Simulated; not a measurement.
# BGeC (doublet): PBE, r2SCAN, PBE0, B3LYP, wB97M-V, B2PLYP over vertical spin and charge gaps, cc-pVTZ

Aim: run BGeC (doublet) with these functionals over vertical spin and charge gaps, and hold them against the top wave-function level at the same points.

Computed with an electronic-structure code, Gaussian basis. Level: cc-pVTZ, all electrons in the functionals, frozen cores in the correlation of double hybrids and RPA.

The runs, in order: PBE, r2SCAN, PBE0, B3LYP, wB97M-V, B2PLYP, at charge 0, doublet; charge 0, quartet; charge 1, singlet; charge 1, triplet.

5 further runs of the same task are left out: 5 set aside as unsound or not needed.

### Step 1. The geometry

The geometry is a PBE0/def2-TZVP stationary point (not a proven minimum). No spin-orbit coupling is included. The filled d shell of Ge may be among the frozen orbitals whatever the setting's name suggests; the logs give the count.

3 atoms, charge 0, spin multiplicity 2.

Atoms are counted from 1 here; the program's logs count them from 0.

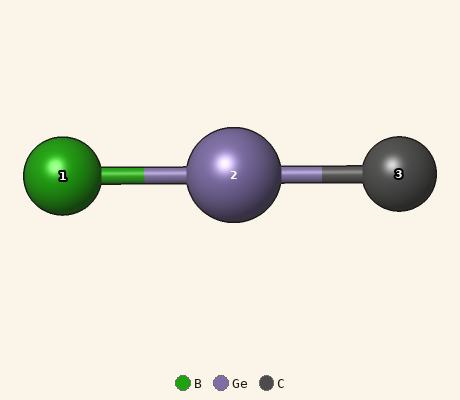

The geometry (boron green, germanium purple, carbon dark grey); atoms are numbered from 1 in the order of the file.

Coordinates:

```xyz
3

B     0.0000    0.0000    1.8681
Ge    0.0000    0.0000   -0.0210
C     0.0000    0.0000   -1.8472
```

No dispersion term is added; wB97M-V holds VV10 nonlocal correlation. B3LYP takes the VWN-RPA correlation.

The geometry shown and the zero of energy belong to the point charge 0, doublet. The yardstick, UCCSD(T), and other wave-function levels (R restricted, U unrestricted, valence and pair active spaces) come from earlier runs.

### Step 2. PBE, charge 0, doublet

Contents of in.yaml:

```yaml
crystal:
  periodic: [false, false, false]
  atoms:
    - {symbol: B, position_ang: [0.000000, 0.000000, 1.868135]}
    - {symbol: Ge, position_ang: [0.000000, 0.000000, -0.020967]}
    - {symbol: C, position_ang: [0.000000, 0.000000, -1.847168]}
basis:
  gaussian: {orbitals: cc-pVTZ}
magnetization: {spin_polarized: true, initial_magnetization: 1}
hamiltonian: {xc: {name: PBE}}
output: {orbitals: {seedname: orbitals}}
```

The run is started by

```
dft run in.yaml --threads 2 --pin off --events-out ev --progress --plain --max-ram 24576MiB --backend cuda --devices 0, --max-vram 18GiB
```

Output, cut to the lines that bear on the results:

```text
Functional definition: PBE
  name "PBE"
  cite "Perdew, Burke & Ernzerhof, Phys. Rev. Lett. 77, 3865 (1996) doi:10.1103/PhysRevLett.77.3865"
  parent pbe
[...]
733 factors; their error is unknown
[...]
mean field -58213.00331424 eV, -2139.2884136076 hartree, gradient 1.5e-5 eV, S^2 1.306561; 16 other end points of the search recorded, 0 dependent functions left out
reference -58213.00334655 eV, -2139.2884147950 hartree; 22, 21 occupied and 81, 82 virtual orbitals, 733 factors
Total energy: -58213.00334655 eV, -2139.2884147950 hartree
```

Run time: 24 s. Hardware: 1 × H100 (card shared with other runs) with 2 threads of AMD EPYC 7R13, shared host; peak host memory 0.78 GiB.

From the report: ⟨S²⟩ of the determinant 1.307 (pure doublet: 0.75). The determinant is far from a pure spin state, so its energy mixes those of several spin states (harmless only where they are near-degenerate, as at dissociation).

### Step 3. PBE, charge 0, quartet

Edit in.yaml of step 2 so:

```diff
@@ -8,3 +8,3 @@
   gaussian: {orbitals: cc-pVTZ}
-magnetization: {spin_polarized: true, initial_magnetization: 1}
+magnetization: {spin_polarized: true, initial_magnetization: 3}
 hamiltonian: {xc: {name: PBE}}
```

The command is unchanged.

Output, cut to the lines that bear on the results:

```text
Functional definition: PBE
  name "PBE"
  cite "Perdew, Burke & Ernzerhof, Phys. Rev. Lett. 77, 3865 (1996) doi:10.1103/PhysRevLett.77.3865"
  parent pbe
[...]
733 factors; their error is unknown
[...]
mean field -58212.14075412 eV, -2139.2567151078 hartree, gradient 7.7e-6 eV, S^2 3.763443; 14 other end points of the search recorded, 0 dependent functions left out
reference -58212.14078632 eV, -2139.2567162912 hartree; 23, 20 occupied and 80, 83 virtual orbitals, 733 factors
Total energy: -58212.14078632 eV, -2139.2567162912 hartree
```

It took 9 s on 1 × H100 (card shared with other runs) with 2 threads of AMD EPYC 7R13, shared host; peak host memory 0.77 GiB.

From the report: ⟨S²⟩ of the determinant 3.763 (pure quartet: 3.75).

From charge 0, doublet: +83.2 kJ/mol.

### Step 4. PBE, charge 1, singlet

Edit in.yaml of step 3 so:

```diff
@@ -8,3 +8,4 @@
   gaussian: {orbitals: cc-pVTZ}
-magnetization: {spin_polarized: true, initial_magnetization: 3}
+total_charge: 1
+magnetization: {spin_polarized: true, initial_magnetization: 0}
 hamiltonian: {xc: {name: PBE}}
```

The run is started by

```
dft run in.yaml --threads 1 --pin off --events-out ev --progress --plain --max-ram 4096MiB --backend cpu
```

Output, cut to the lines that bear on the results:

```text
Functional definition: PBE
  name "PBE"
  cite "Perdew, Burke & Ernzerhof, Phys. Rev. Lett. 77, 3865 (1996) doi:10.1103/PhysRevLett.77.3865"
  parent pbe
[...]
733 factors; their error is unknown
[...]
mean field -58203.57418518 eV, -2138.9418995058 hartree, gradient 1.5e-6 eV, S^2 1.701445; 16 other end points of the search recorded, 0 dependent functions left out
reference -58203.57422183 eV, -2138.9419008526 hartree; 21, 21 occupied and 82, 82 virtual orbitals, 733 factors
Total energy: -58203.57422183 eV, -2138.9419008526 hartree
```

Wall time 24 s (1 thread of AMD EPYC 7R13, shared host).

From the report: ⟨S²⟩ of the determinant 1.701 (pure singlet: 0.00). The determinant is far from a pure spin state, so its energy mixes those of several spin states (harmless only where they are near-degenerate, as at dissociation).

From charge 0, doublet: +909.8 kJ/mol.

### Step 5. PBE, charge 1, triplet

Edit in.yaml of step 4 so:

```diff
@@ -9,3 +9,3 @@
 total_charge: 1
-magnetization: {spin_polarized: true, initial_magnetization: 0}
+magnetization: {spin_polarized: true, initial_magnetization: 2}
 hamiltonian: {xc: {name: PBE}}
```

The run is started by

```
dft run in.yaml --threads 2 --pin off --events-out ev --progress --plain --max-ram 24576MiB --backend cuda --devices 0, --max-vram 18GiB
```

Output, cut to the lines that bear on the results:

```text
Functional definition: PBE
  name "PBE"
  cite "Perdew, Burke & Ernzerhof, Phys. Rev. Lett. 77, 3865 (1996) doi:10.1103/PhysRevLett.77.3865"
  parent pbe
[...]
733 factors; their error is unknown
[...]
mean field -58203.54424820 eV, -2138.9407993420 hartree, gradient 2.0e-5 eV, S^2 2.141650; 15 other end points of the search recorded, 0 dependent functions left out
reference -58203.54428468 eV, -2138.9408006826 hartree; 22, 20 occupied and 81, 83 virtual orbitals, 733 factors
Total energy: -58203.54428468 eV, -2138.9408006826 hartree
```

It took 9 s on 1 × H100 (card shared with other runs) with 2 threads of AMD EPYC 7R13, shared host; peak host memory 0.78 GiB.

From the report: ⟨S²⟩ of the determinant 2.142 (pure triplet: 2.00).

From charge 0, doublet: +912.7 kJ/mol.

### Step 6. r2SCAN, charge 0, doublet

Contents of in.yaml:

```yaml
crystal:
  periodic: [false, false, false]
  atoms:
    - {symbol: B, position_ang: [0.000000, 0.000000, 1.868135]}
    - {symbol: Ge, position_ang: [0.000000, 0.000000, -0.020967]}
    - {symbol: C, position_ang: [0.000000, 0.000000, -1.847168]}
basis:
  gaussian: {orbitals: cc-pVTZ}
magnetization: {spin_polarized: true, initial_magnetization: 1}
hamiltonian: {xc: {name: r2SCAN}}
output: {forces: true}
```

Launched as before.

Output:

```text
Functional definition: r2SCAN
  name "r2SCAN"
  cite "Furness, Kaplan, Ning, Perdew & Sun, J. Phys. Chem. Lett. 11, 8208 (2020) doi:10.1021/acs.jpclett.0c02405"
  cite "Furness, Kaplan, Ning, Perdew & Sun, J. Phys. Chem. Lett. 11, 9248 (2020) doi:10.1021/acs.jpclett.0c03077"
  parent r2scan
  parameter k0 = 0.174
  parameter k1 = 0.065
  parameter a1 = 4.9479
  exchange = r2scan_x(k0 = k0, k1 = k1, a1 = a1)
  correlation = r2scan_c
733 factors; their error is unknown
mean field evaluation 1: about -58205.7343 eV, gradient 5.4e1 eV
mean field evaluation 2: about -58023.7570 eV, gradient 1.3e2 eV
mean field evaluation 4: about -58205.3645 eV, gradient 5.3e1 eV
mean field evaluation 8: about -58222.4944 eV, gradient 1.1e0 eV
mean field evaluation 16: about -58222.5894 eV, gradient 3.3e-5 eV
mean field evaluation 32: about -58222.5894 eV, gradient 1.3e-3 eV
mean field evaluation 64: about -58218.3349 eV, gradient 1.1e1 eV
mean field evaluation 96: about -58220.4164 eV, gradient 6.1e-1 eV
mean field -58222.58941124 eV, -2139.6406961746 hartree, gradient 3.3e-5 eV, S^2 1.760755; 8 other end points of the search recorded, 0 dependent functions left out
the calculation of the forces begins
reference -58222.58942320 eV, -2139.6406966140 hartree; 22, 21 occupied and 81, 82 virtual orbitals, 733 factors
Total energy: -58222.58942320 eV, -2139.6406966140 hartree
Atom 0 at     0.000000     0.000000     1.868135 Å, force    -0.000000    -0.000000     0.122010 eV/Å
Atom 1 at     0.000000     0.000000    -0.020967 Å, force     0.000000     0.000000    -0.191869 eV/Å
Atom 2 at     0.000000     0.000000    -1.847168 Å, force    -0.000000    -0.000000     0.069859 eV/Å
Dipole moment:     0.000000    -0.000000     0.506849 e Å
```

It took 27 s on 1 × H100 (card shared with other runs) with 2 threads of AMD EPYC 7R13, shared host; peak host memory 0.81 GiB.

From the report: ⟨S²⟩ of the determinant 1.761 (pure doublet: 0.75). The determinant is far from a pure spin state, so its energy mixes those of several spin states (harmless only where they are near-degenerate, as at dissociation).

### Step 7. r2SCAN, charge 0, quartet

Edit in.yaml of step 6 so:

```diff
@@ -8,4 +8,3 @@
   gaussian: {orbitals: cc-pVTZ}
-magnetization: {spin_polarized: true, initial_magnetization: 1}
+magnetization: {spin_polarized: true, initial_magnetization: 3}
 hamiltonian: {xc: {name: r2SCAN}}
-output: {forces: true}
```

Same command.

Output, cut to the lines that bear on the results:

```text
Functional definition: r2SCAN
  name "r2SCAN"
  cite "Furness, Kaplan, Ning, Perdew & Sun, J. Phys. Chem. Lett. 11, 8208 (2020) doi:10.1021/acs.jpclett.0c02405"
  cite "Furness, Kaplan, Ning, Perdew & Sun, J. Phys. Chem. Lett. 11, 9248 (2020) doi:10.1021/acs.jpclett.0c03077"
  parent r2scan
[...]
733 factors; their error is unknown
[...]
mean field -58221.83713916 eV, -2139.6130506857 hartree, gradient 3.2e-5 eV, S^2 4.007606; 11 other end points of the search recorded, 0 dependent functions left out
reference -58221.83715120 eV, -2139.6130511281 hartree; 23, 20 occupied and 80, 83 virtual orbitals, 733 factors
Total energy: -58221.83715120 eV, -2139.6130511281 hartree
```

Wall time 11 s (1 × H100 (card shared with other runs) with 2 threads of AMD EPYC 7R13, shared host); peak host memory 0.79 GiB.

From the report: ⟨S²⟩ of the determinant 4.008 (pure quartet: 3.75).

From charge 0, doublet: +72.6 kJ/mol.

### Step 8. r2SCAN, charge 1, singlet

Edit in.yaml of step 7 so:

```diff
@@ -8,3 +8,4 @@
   gaussian: {orbitals: cc-pVTZ}
-magnetization: {spin_polarized: true, initial_magnetization: 3}
+total_charge: 1
+magnetization: {spin_polarized: true, initial_magnetization: 0}
 hamiltonian: {xc: {name: r2SCAN}}
```

The run is started by

```
dft run in.yaml --threads 1 --pin off --events-out ev --progress --plain --max-ram 4096MiB --backend cpu
```

Output, cut to the lines that bear on the results:

```text
Functional definition: r2SCAN
  name "r2SCAN"
  cite "Furness, Kaplan, Ning, Perdew & Sun, J. Phys. Chem. Lett. 11, 8208 (2020) doi:10.1021/acs.jpclett.0c02405"
  cite "Furness, Kaplan, Ning, Perdew & Sun, J. Phys. Chem. Lett. 11, 9248 (2020) doi:10.1021/acs.jpclett.0c03077"
  parent r2scan
[...]
733 factors; their error is unknown
[...]
mean field -58213.43105760 eV, -2139.3041328859 hartree, gradient 2.0e-5 eV, S^2 2.179148; 11 other end points of the search recorded, 0 dependent functions left out
reference -58213.43107131 eV, -2139.3041333899 hartree; 21, 21 occupied and 82, 82 virtual orbitals, 733 factors
Total energy: -58213.43107131 eV, -2139.3041333899 hartree
```

Wall time 48 s (1 thread of AMD EPYC 7R13, shared host); peak memory 0.29 GiB.

From the report: ⟨S²⟩ of the determinant 2.179 (pure singlet: 0.00). The determinant is far from a pure spin state, so its energy mixes those of several spin states (harmless only where they are near-degenerate, as at dissociation).

From charge 0, doublet: +883.6 kJ/mol.

### Step 9. r2SCAN, charge 1, triplet

Edit in.yaml of step 8 so:

```diff
@@ -9,3 +9,4 @@
 total_charge: 1
-magnetization: {spin_polarized: true, initial_magnetization: 0}
+magnetization: {spin_polarized: true, initial_magnetization: 2}
 hamiltonian: {xc: {name: r2SCAN}}
+output: {forces: true}
```

The run is started by

```
dft run in.yaml --threads 2 --pin off --events-out ev --progress --plain --max-ram 24576MiB --backend cuda --devices 0, --max-vram 18GiB
```

Output:

```text
Functional definition: r2SCAN
  name "r2SCAN"
  cite "Furness, Kaplan, Ning, Perdew & Sun, J. Phys. Chem. Lett. 11, 8208 (2020) doi:10.1021/acs.jpclett.0c02405"
  cite "Furness, Kaplan, Ning, Perdew & Sun, J. Phys. Chem. Lett. 11, 9248 (2020) doi:10.1021/acs.jpclett.0c03077"
  parent r2scan
  parameter k0 = 0.174
  parameter k1 = 0.065
  parameter a1 = 4.9479
  exchange = r2scan_x(k0 = k0, k1 = k1, a1 = a1)
  correlation = r2scan_c
733 factors; their error is unknown
mean field evaluation 1: about -58190.2301 eV, gradient 5.8e1 eV
mean field evaluation 2: about -58000.9334 eV, gradient 1.3e2 eV
mean field evaluation 4: about -58193.5217 eV, gradient 5.1e1 eV
mean field evaluation 8: about -58207.3228 eV, gradient 3.0e1 eV
mean field evaluation 16: about -58212.9733 eV, gradient 1.0e-3 eV
mean field evaluation 32: about -58212.1702 eV, gradient 2.6e0 eV
mean field evaluation 64: about -58212.9733 eV, gradient 7.3e-6 eV
mean field evaluation 96: about -58212.3391 eV, gradient 7.5e-1 eV
mean field evaluation 128: about -58213.0843 eV, gradient 1.7e-1 eV
mean field -58213.09199890 eV, -2139.2916727087 hartree, gradient 3.1e-6 eV, S^2 2.508477; 17 other end points of the search recorded, 0 dependent functions left out
the calculation of the forces begins
reference -58213.09201237 eV, -2139.2916732035 hartree; 22, 20 occupied and 81, 83 virtual orbitals, 733 factors
Total energy: -58213.09201237 eV, -2139.2916732035 hartree
Atom 0 at     0.000000     0.000000     1.868135 Å, force    -0.000000    -0.000000     1.739423 eV/Å
Atom 1 at     0.000000     0.000000    -0.020967 Å, force     0.000000     0.000000    -0.472772 eV/Å
Atom 2 at     0.000000     0.000000    -1.847168 Å, force    -0.000000     0.000000    -1.266650 eV/Å
Dipole moment:     0.000000     0.000000     0.668427 e Å
```

Wall time 13 s (1 × H100 (card shared with other runs) with 2 threads of AMD EPYC 7R13, shared host); peak host memory 0.8 GiB.

From the report: ⟨S²⟩ of the determinant 2.508 (pure triplet: 2.00). The determinant is far from a pure spin state, so its energy mixes those of several spin states (harmless only where they are near-degenerate, as at dissociation).

From charge 0, doublet: +916.4 kJ/mol.

### Step 10. PBE0, charge 0, doublet

Edit in.yaml of step 9 so:

```diff
@@ -8,5 +8,4 @@
   gaussian: {orbitals: cc-pVTZ}
-total_charge: 1
-magnetization: {spin_polarized: true, initial_magnetization: 2}
-hamiltonian: {xc: {name: r2SCAN}}
-output: {forces: true}
+magnetization: {spin_polarized: true, initial_magnetization: 1}
+hamiltonian: {xc: {name: PBE0}}
+output: {forces: true, orbitals: {seedname: orbitals}}
```

Same command.

Output, cut to the lines that bear on the results:

```text
Functional definition: PBE0
  name "PBE0"
  cite "Adamo & Barone, J. Chem. Phys. 110, 6158 (1999) doi:10.1063/1.478522"
  cite "Perdew, Burke & Ernzerhof, Phys. Rev. Lett. 77, 3865 (1996) doi:10.1103/PhysRevLett.77.3865"
  parent pbe
[...]
799 factors; their error is unknown
[...]
mean field -58214.13932553 eV, -2139.3301612522 hartree, gradient 1.6e-5 eV, S^2 1.874428; 3 other end points of the search recorded, 0 dependent functions left out
[...]
reference -58214.13935024 eV, -2139.3301621606 hartree; 22, 21 occupied and 81, 82 virtual orbitals, 799 factors
Total energy: -58214.13935024 eV, -2139.3301621606 hartree
Atom 0 at     0.000000     0.000000     1.868135 Å, force     0.000000    -0.000000    -0.006094 eV/Å
Atom 1 at     0.000000     0.000000    -0.020967 Å, force    -0.000000     0.000000    -0.005892 eV/Å
Atom 2 at     0.000000     0.000000    -1.847168 Å, force     0.000000    -0.000000     0.011986 eV/Å
Dipole moment:     0.000000    -0.000000     0.505323 e Å
```

Run time: 14 s. Hardware: 1 × H100 (card shared with other runs) with 2 threads of AMD EPYC 7R13, shared host; peak host memory 0.8 GiB.

From the report: ⟨S²⟩ of the determinant 1.874 (pure doublet: 0.75). The determinant is far from a pure spin state, so its energy mixes those of several spin states (harmless only where they are near-degenerate, as at dissociation).

Orbitals, density, ELF and potential are computed afterwards from the orbital file.

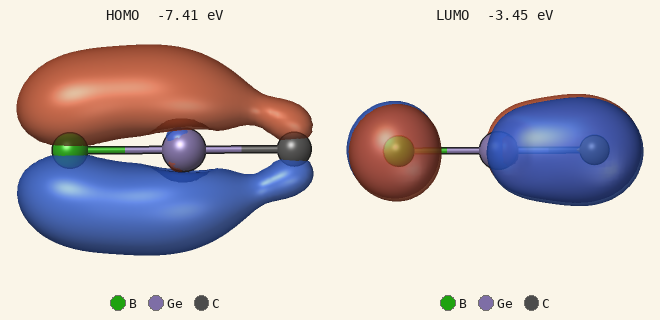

PBE0/cc-pVTZ orbitals (alpha spin) near the gap, drawn at the value that encloses 70 % of each; the two colours are the two signs.

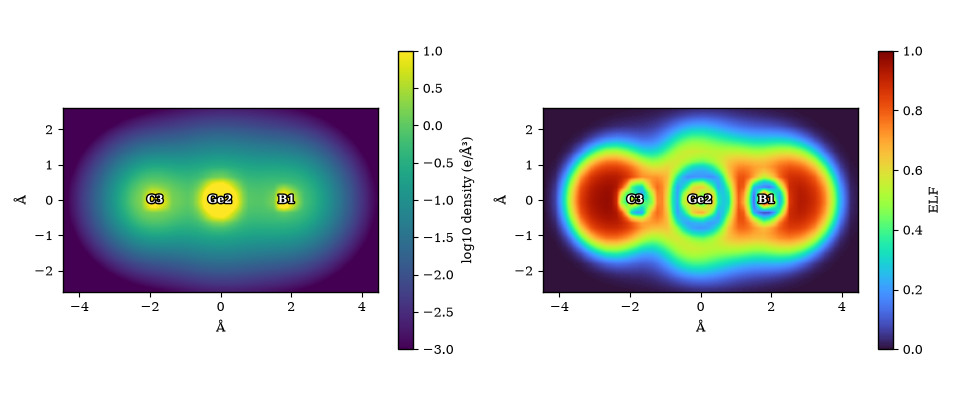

Density (left) and ELF (right) in a plane through or near 3 of the atoms.

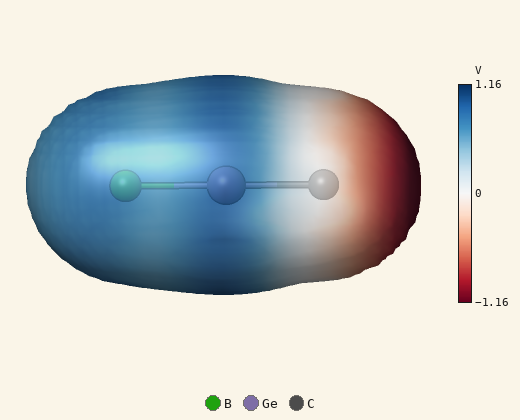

Electrostatic potential on the surface of density 0.002 e/bohr³; red is low, blue high. It runs from -1.16 V near C3 to 0.97 V near Ge2.

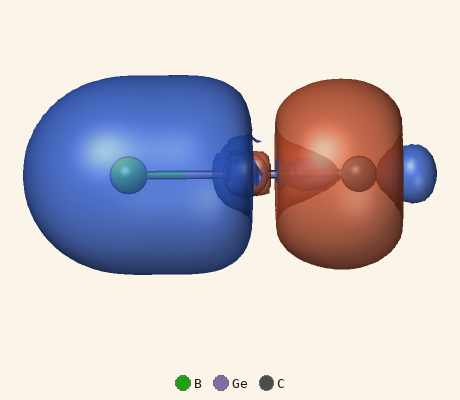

Spin density at ±0.02 e/Å³ (alpha excess blue, beta excess red).

### Step 11. PBE0, charge 0, quartet

Edit in.yaml of step 10 so:

```diff
@@ -8,4 +8,4 @@
   gaussian: {orbitals: cc-pVTZ}
-magnetization: {spin_polarized: true, initial_magnetization: 1}
+magnetization: {spin_polarized: true, initial_magnetization: 3}
 hamiltonian: {xc: {name: PBE0}}
-output: {forces: true, orbitals: {seedname: orbitals}}
+output: {orbitals: {seedname: orbitals}}
```

The command is unchanged.

Output, cut to the lines that bear on the results:

```text
Functional definition: PBE0
  name "PBE0"
  cite "Adamo & Barone, J. Chem. Phys. 110, 6158 (1999) doi:10.1063/1.478522"
  cite "Perdew, Burke & Ernzerhof, Phys. Rev. Lett. 77, 3865 (1996) doi:10.1103/PhysRevLett.77.3865"
  parent pbe
[...]
799 factors; their error is unknown
[...]
mean field -58213.36463729 eV, -2139.3016919845 hartree, gradient 3.0e-6 eV, S^2 4.023848; 11 other end points of the search recorded, 0 dependent functions left out
reference -58213.36466219 eV, -2139.3016928996 hartree; 23, 20 occupied and 80, 83 virtual orbitals, 799 factors
Total energy: -58213.36466219 eV, -2139.3016928996 hartree
```

Run time: 10 s. Hardware: 1 × H100 (card shared with other runs) with 2 threads of AMD EPYC 7R13, shared host; peak host memory 0.78 GiB.

From the report: ⟨S²⟩ of the determinant 4.024 (pure quartet: 3.75).

From charge 0, doublet: +74.7 kJ/mol.

Orbitals, density, ELF and potential are computed afterwards from the orbital file.

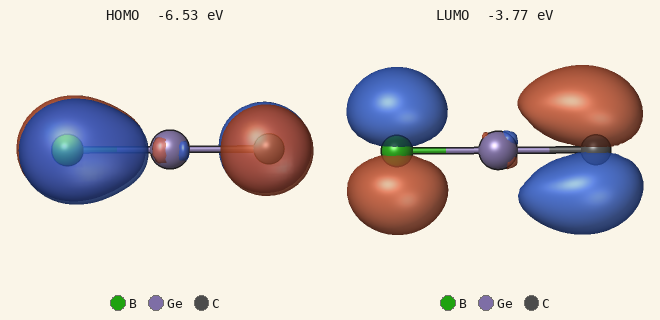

PBE0/cc-pVTZ orbitals (alpha spin) near the gap, drawn at the value that encloses 70 % of each; the two colours are the two signs.

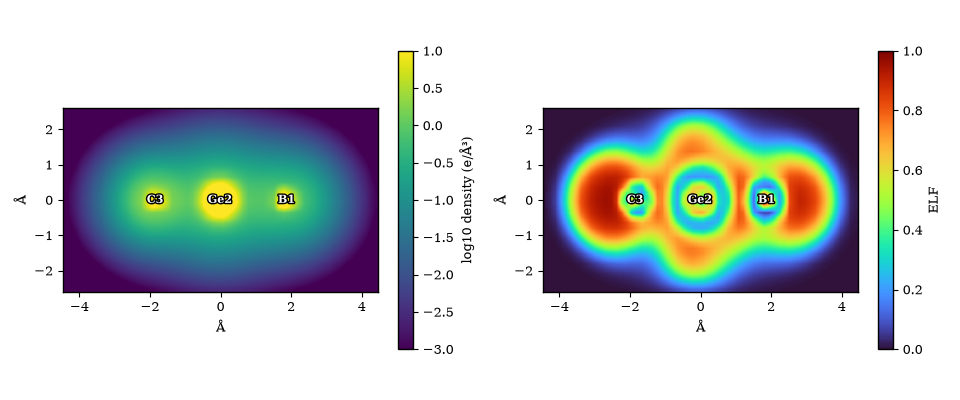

Density (left) and ELF (right) in a plane through or near 3 of the atoms.

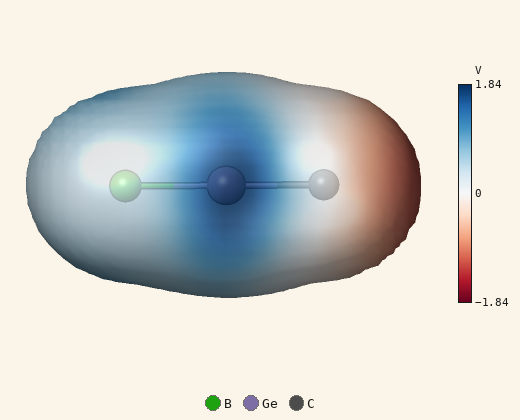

Electrostatic potential on the surface of density 0.002 e/bohr³; red is low, blue high. It runs from -1.16 V near C3 to 1.84 V near Ge2.

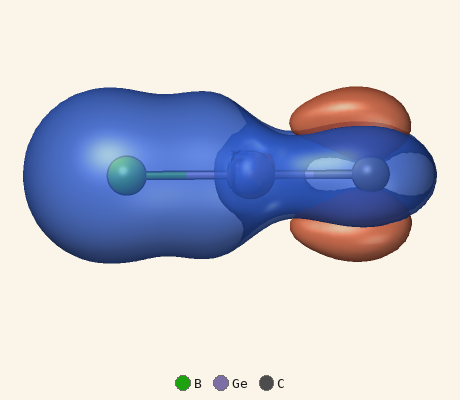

Spin density at ±0.03 e/Å³ (alpha excess blue, beta excess red).

### Step 12. PBE0, charge 1, singlet

Edit in.yaml of step 11 so:

```diff
@@ -8,3 +8,4 @@
   gaussian: {orbitals: cc-pVTZ}
-magnetization: {spin_polarized: true, initial_magnetization: 3}
+total_charge: 1
+magnetization: {spin_polarized: true, initial_magnetization: 0}
 hamiltonian: {xc: {name: PBE0}}
```

The run is started by

```
dft run in.yaml --threads 1 --pin off --events-out ev --progress --plain --max-ram 4096MiB --backend cpu
```

Output, cut to the lines that bear on the results:

```text
Functional definition: PBE0
  name "PBE0"
  cite "Adamo & Barone, J. Chem. Phys. 110, 6158 (1999) doi:10.1063/1.478522"
  cite "Perdew, Burke & Ernzerhof, Phys. Rev. Lett. 77, 3865 (1996) doi:10.1103/PhysRevLett.77.3865"
  parent pbe
[...]
799 factors; their error is unknown
[...]
mean field -58204.88708587 eV, -2138.9901477163 hartree, gradient 1.3e-5 eV, S^2 2.227880; 7 other end points of the search recorded, 0 dependent functions left out
reference -58204.88711412 eV, -2138.9901487543 hartree; 21, 21 occupied and 82, 82 virtual orbitals, 799 factors
Total energy: -58204.88711412 eV, -2138.9901487543 hartree
```

It took 19 s on 1 thread of AMD EPYC 7R13, shared host; peak memory 0.37 GiB.

From the report: ⟨S²⟩ of the determinant 2.228 (pure singlet: 0.00). The determinant is far from a pure spin state, so its energy mixes those of several spin states (harmless only where they are near-degenerate, as at dissociation).

From charge 0, doublet: +892.7 kJ/mol.

(Part 1 of 3 ends here.)
